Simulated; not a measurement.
# MnO2 (Pyrolusite): which magnetic order is lowest, part 2 of 2

A self-consistent run ends on one state, which hangs on the start. Several orders of MnO2 (Pyrolusite) are therefore started and their energies compared.

Plane-wave spin-polarised DFT; first run at LDA; each input names its own settings.

So far, largest site moment (μB): step 2 (order 1, typed as ferro ++) 2.31; step 3 (order 2, typed as antiferro q=(0,0,1/2) +−+−) 2.12.

## Step 4: Order 3, typed as antiferro q=(1/2,1/2,0) +−+−

Level of this step: LDA; plane-wave spin-polarised DFT, collinear, default PAW files, self-consistent single point.

A self-consistent run from these starting moments shows which magnetic state they lead to.

The cell is doubled to 12 atoms to hold this order.

This run holds the same structure in another cell (a 4.398 → 8.797 Å, b 4.398 → 6.220 Å, c 5.746 → 2.873 Å, γ 90.0 → 45.0°).

input.yaml reads:

```yaml
crystal:
  lattice:
    - [8.7966, 0.0, 0.0]
    - [4.3983, 4.3983, 0.0]
    - [0.0, 0.0, 2.873]
  atoms:
    - { symbol: Mn, position: [0.0, 0.0, 0.0], spin: 4.5 }
    - { symbol: Mn, position: [0.5, 0.0, 0.0], spin: -4.5 }
    - { symbol: Mn, position: [0.0, 0.5, 0.5], spin: 4.5 }
    - { symbol: Mn, position: [0.5, 0.5, 0.5], spin: -4.5 }
    - { symbol: O, position: [0.0, 0.30515, 0.0] }
    - { symbol: O, position: [0.5, 0.30515, 0.0] }
    - { symbol: O, position: [0.69485, 0.80515, 0.5] }
    - { symbol: O, position: [0.19485, 0.80515, 0.5] }
    - { symbol: O, position: [0.0, 0.69485, 0.0] }
    - { symbol: O, position: [0.5, 0.69485, 0.0] }
    - { symbol: O, position: [0.30515, 0.19485, 0.5] }
    - { symbol: O, position: [0.80515, 0.19485, 0.5] }
magnetization:
  spin_polarized: true
kpoints:
  mp_grid: { grid: [3, 6, 10] }
hamiltonian:
  xc: lda
scf:
  occupations: { method: fermi_dirac, width: 0.02 }
  lower_state_search: "off"
checkpoint:
  write: ground.run
  compress: false
  write_wavefunctions: false
  write_every: 100000
```

The run is started by

```console
$ dft run input.yaml --threads 4 --pin off --max-ram 8192MiB --backend cpu --events-out ev --progress --plain --runs-dir out
```

Numbers of over 12 decimals in the logs are rounded to 6 here.

Log:

```text
[...]
Crystal: 12 atoms, lattice volume = 111.157 Å³
Basis set: ecut = 420 eV, 2189 PW (Γ)
Bands: 76, of which v1, the nominal top of the filled ones, is band 54 counted from 1 (53 counted from 0)
Symmetry: 8 space group operations
[...]
k-points: 48 of 180
[...]
Starting moments: Σ|m| = 18 μB on 4 of 12 sites
[...]
Free energy (F): -19807.195137 eV
[...]
Internal energy: -19807.188997 eV  (E = F + TS)
E sigma→0 (E₀):  -19807.192067 eV
Entropy (-TS):   -0.006140 eV (-0.512 meV/atom)
Fermi energy:    10.636587 eV
[...]
[key lines of the parts left out:]
SCF converged after 14 iterations
Magnetization: 0.0000 μB (54.0000 up, 54.0000 down)
```

Elapsed: 7.7 s, on 4 threads of AMD EPYC 7B13 (Zen 3), shared host; peak memory 0.86 GiB; 28 s of CPU time.

Site moment by atom:

```csv
atom,site moment (μB)
Mn1,2.14
Mn2,-2.14
Mn3,2.18
Mn4,-2.18
O5,0.08
O6,-0.08
O7,-0.05
O8,0.05
O9,0.08
O10,-0.08
O11,-0.05
O12,0.05
```

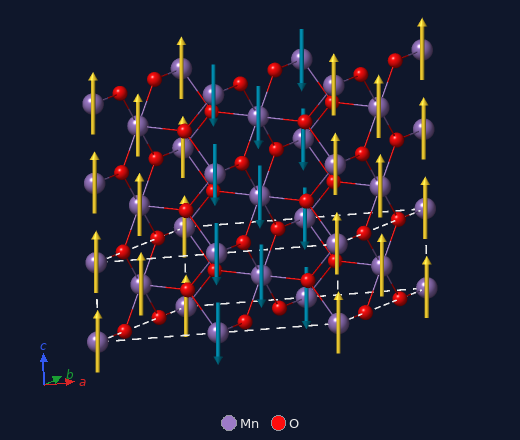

Site moment as arrows, the longest 2.18 μB. Up and down stand for the sign. Arrows give size and sign along the axis of quantisation, drawn up and down the page. The two directions have two colours. 1×1×3 cells are drawn. Some periodic images of atoms are drawn too.

The run ends antiferromagnetic, with moments up to 2.18 μB, 35.2 meV an atom below the first run in free energy.

## Step 5: Order 4, typed as antiferro q=(0,1/2,0) +−+−

This order needs a doubled cell of 12 atoms.

This run holds the same structure in another cell (a 8.797 → 4.398 Å, b 6.220 → 8.797 Å, γ 45.0 → 90.0°).

input.yaml, the sections that differ from step 4:

```yaml
crystal:
  lattice:
    - [4.3983, 0.0, 0.0]
    - [0.0, 8.7966, 0.0]
    - [0.0, 0.0, 2.873]
  atoms:
    - { symbol: Mn, position: [0.0, 0.0, 0.0], spin: 4.5 }
    - { symbol: Mn, position: [0.0, 0.5, 0.0], spin: -4.5 }
    - { symbol: Mn, position: [0.5, 0.25, 0.5], spin: 4.5 }
    - { symbol: Mn, position: [0.5, 0.75, 0.5], spin: -4.5 }
    - { symbol: O, position: [0.30515, 0.152575, 0.0] }
    - { symbol: O, position: [0.30515, 0.652575, 0.0] }
    - { symbol: O, position: [0.19485, 0.402575, 0.5] }
    - { symbol: O, position: [0.19485, 0.902575, 0.5] }
    - { symbol: O, position: [0.69485, 0.347425, 0.0] }
    - { symbol: O, position: [0.69485, 0.847425, 0.0] }
    - { symbol: O, position: [0.80515, 0.097425, 0.5] }
    - { symbol: O, position: [0.80515, 0.597425, 0.5] }
kpoints:
  mp_grid: { grid: [6, 3, 10] }
# magnetization, hamiltonian, scf, checkpoint: as in step 4
```

Log:

```text
[...]
Crystal: 12 atoms, lattice volume = 111.157 Å³
Basis set: ecut = 420 eV, 2167 PW (Γ)
Bands: 76, of which v1, the nominal top of the filled ones, is band 54 counted from 1 (53 counted from 0)
Symmetry: 4 space group operations
[...]
k-points: 48 of 180 (time reversal used)
[...]
Starting moments: Σ|m| = 18 μB on 4 of 12 sites
[...]
Free energy (F): -19807.178889 eV
[...]
Internal energy: -19807.176334 eV  (E = F + TS)
E sigma→0 (E₀):  -19807.177611 eV
Entropy (-TS):   -0.002555 eV (-0.213 meV/atom)
Fermi energy:    10.583853 eV
[...]
[key lines of the parts left out:]
SCF converged after 12 iterations
Magnetization: 0.0000 μB (54.0000 up, 54.0000 down)
```

Wall time 9.8 s (4 threads); peak memory 0.79 GiB; 37 s of CPU time.

The run ends antiferromagnetic, with moments up to 2.19 μB, 33.8 meV an atom below the first run in free energy.

## Step 6: Ranking

Lowest of the starts tried; no proof of the ground state. Ranking, by row:

```csv
typed order,final state,order kept,energy over the lowest (meV an atom),energy (meV a magnetic atom),largest moment (μB),net moment (μB a cell),atoms
"antiferro q=(0,0,1/2) +-+-",antiferromagnetic,yes,0,0,2.124,0,12
"antiferro q=(1/2,1/2,0) +-+-",antiferromagnetic,yes,14.13,42.4,2.184,0,12
"antiferro q=(0,1/2,0) +-+-",antiferromagnetic,yes,15.49,46.46,2.192,0,12
ferro ++,ferromagnetic,yes,49.31,147.9,2.312,5.902,6
```

## Step 7: Do the couplings give these energies?

Couplings from a run on the lowest state (constrained moments), the nearest shells, then any above a tenth of the largest J:

```csv
pair,distance (Å),mean J (meV),range within the shell (meV)
Mn–Mn,2.87,-10.5,0
Mn–Mn,3.43,-5.16,1.9
Mn–Mn,4.40,-0.380,0
Mn–Mn,5.25,-0.647,0
Mn–Mn,5.31,0.673,0.55
Mn–Mn,5.75,-0.959,0
Mn–Mn,6.22,-1.06,2.1
Mn–Mn,6.85,0.393,0.26
```

With E = −Σ J e·e over ordered pairs, summed pair by pair out to 8.18 Å, the orders cost (meV a magnetic atom):

```csv
typed order,self-consistent,from the couplings
"antiferro q=(0,0,1/2) +-+-",0.0,0.0
"antiferro q=(1/2,1/2,0) +-+-",42.4,37.2
"antiferro q=(0,1/2,0) +-+-",46.5,41.2
ferro ++,147.9,87.1
```

## Step 8: Outcome

| Quantity | Value |
| --- | --- |
| lowest state found | antiferromagnetic (typed antiferro q=(0,0,1/2) +−+−) |
| largest site moment in that state | 2.12 μB |
| net moment a cell in that state | 0 μB |
| next state | antiferromagnetic, 42.4 meV a magnetic atom higher |

What this shows: Of the runs that finished, the antiferromagnetic state from the start «antiferro q=(0,0,1/2) +−+−» lies lowest, with moments up to 2.12 μB, 42 meV a magnetic atom below the next, another antiferromagnetic state. A coupling run on the lowest state with moments reads a negative rotation (-53 meV a cell at q = (0.00, 0.00, 0.40) of its cell, a point of a coarse mesh), so another order, collinear or not, may lie lower; for orders in the ranking the self-consistent energies outweigh this reading. The couplings rank the orders as the self-consistent runs do; the largest miss is 60.8 meV, on an order at 148 meV.

To bear in mind: Only free energies at a smearing of 0.02 eV are compared; with states at the Fermi level the differences shift at zero width. Only 4 distinct end states were reached, which is no proof of the ground state: further patterns and wavevectors are not in the ranking. Computed site moments are spin alone, inside a sphere; measured ones hold the orbital part as well. The cell is a database entry; whether it is the phase that this substance takes at low temperature was not checked, so the results belong to this structure alone. The program's own search for lower states was off in the run that this rests on.

Computed beside measured:

```
        quantity  measured            LDA
moment (Mn) (μB)      2.34  2.12 (-9.2 %)
```

Measured values from arxiv:2401.02109 (2024).

How well it matches: The moment is off by -9.2 %. No cell relaxation is part of this session.

[Logs and program files are shortened in this print: banners, set-up blocks, solver, clock and traceback lines can be left out without a mark of their own.]

[Logs are printed without paths, hosts, clocks, repeated set-up lines and the standing remarks that a program may print on its own settings, such as how far it seeks lower states.]

[Hosts, paths, dates, database ids (printed as entryN), source tags and the programs' standing remarks are cut or masked in the printed files.]

[Where a cell is said to come from a database of computed structures, the database is the Materials Project.]
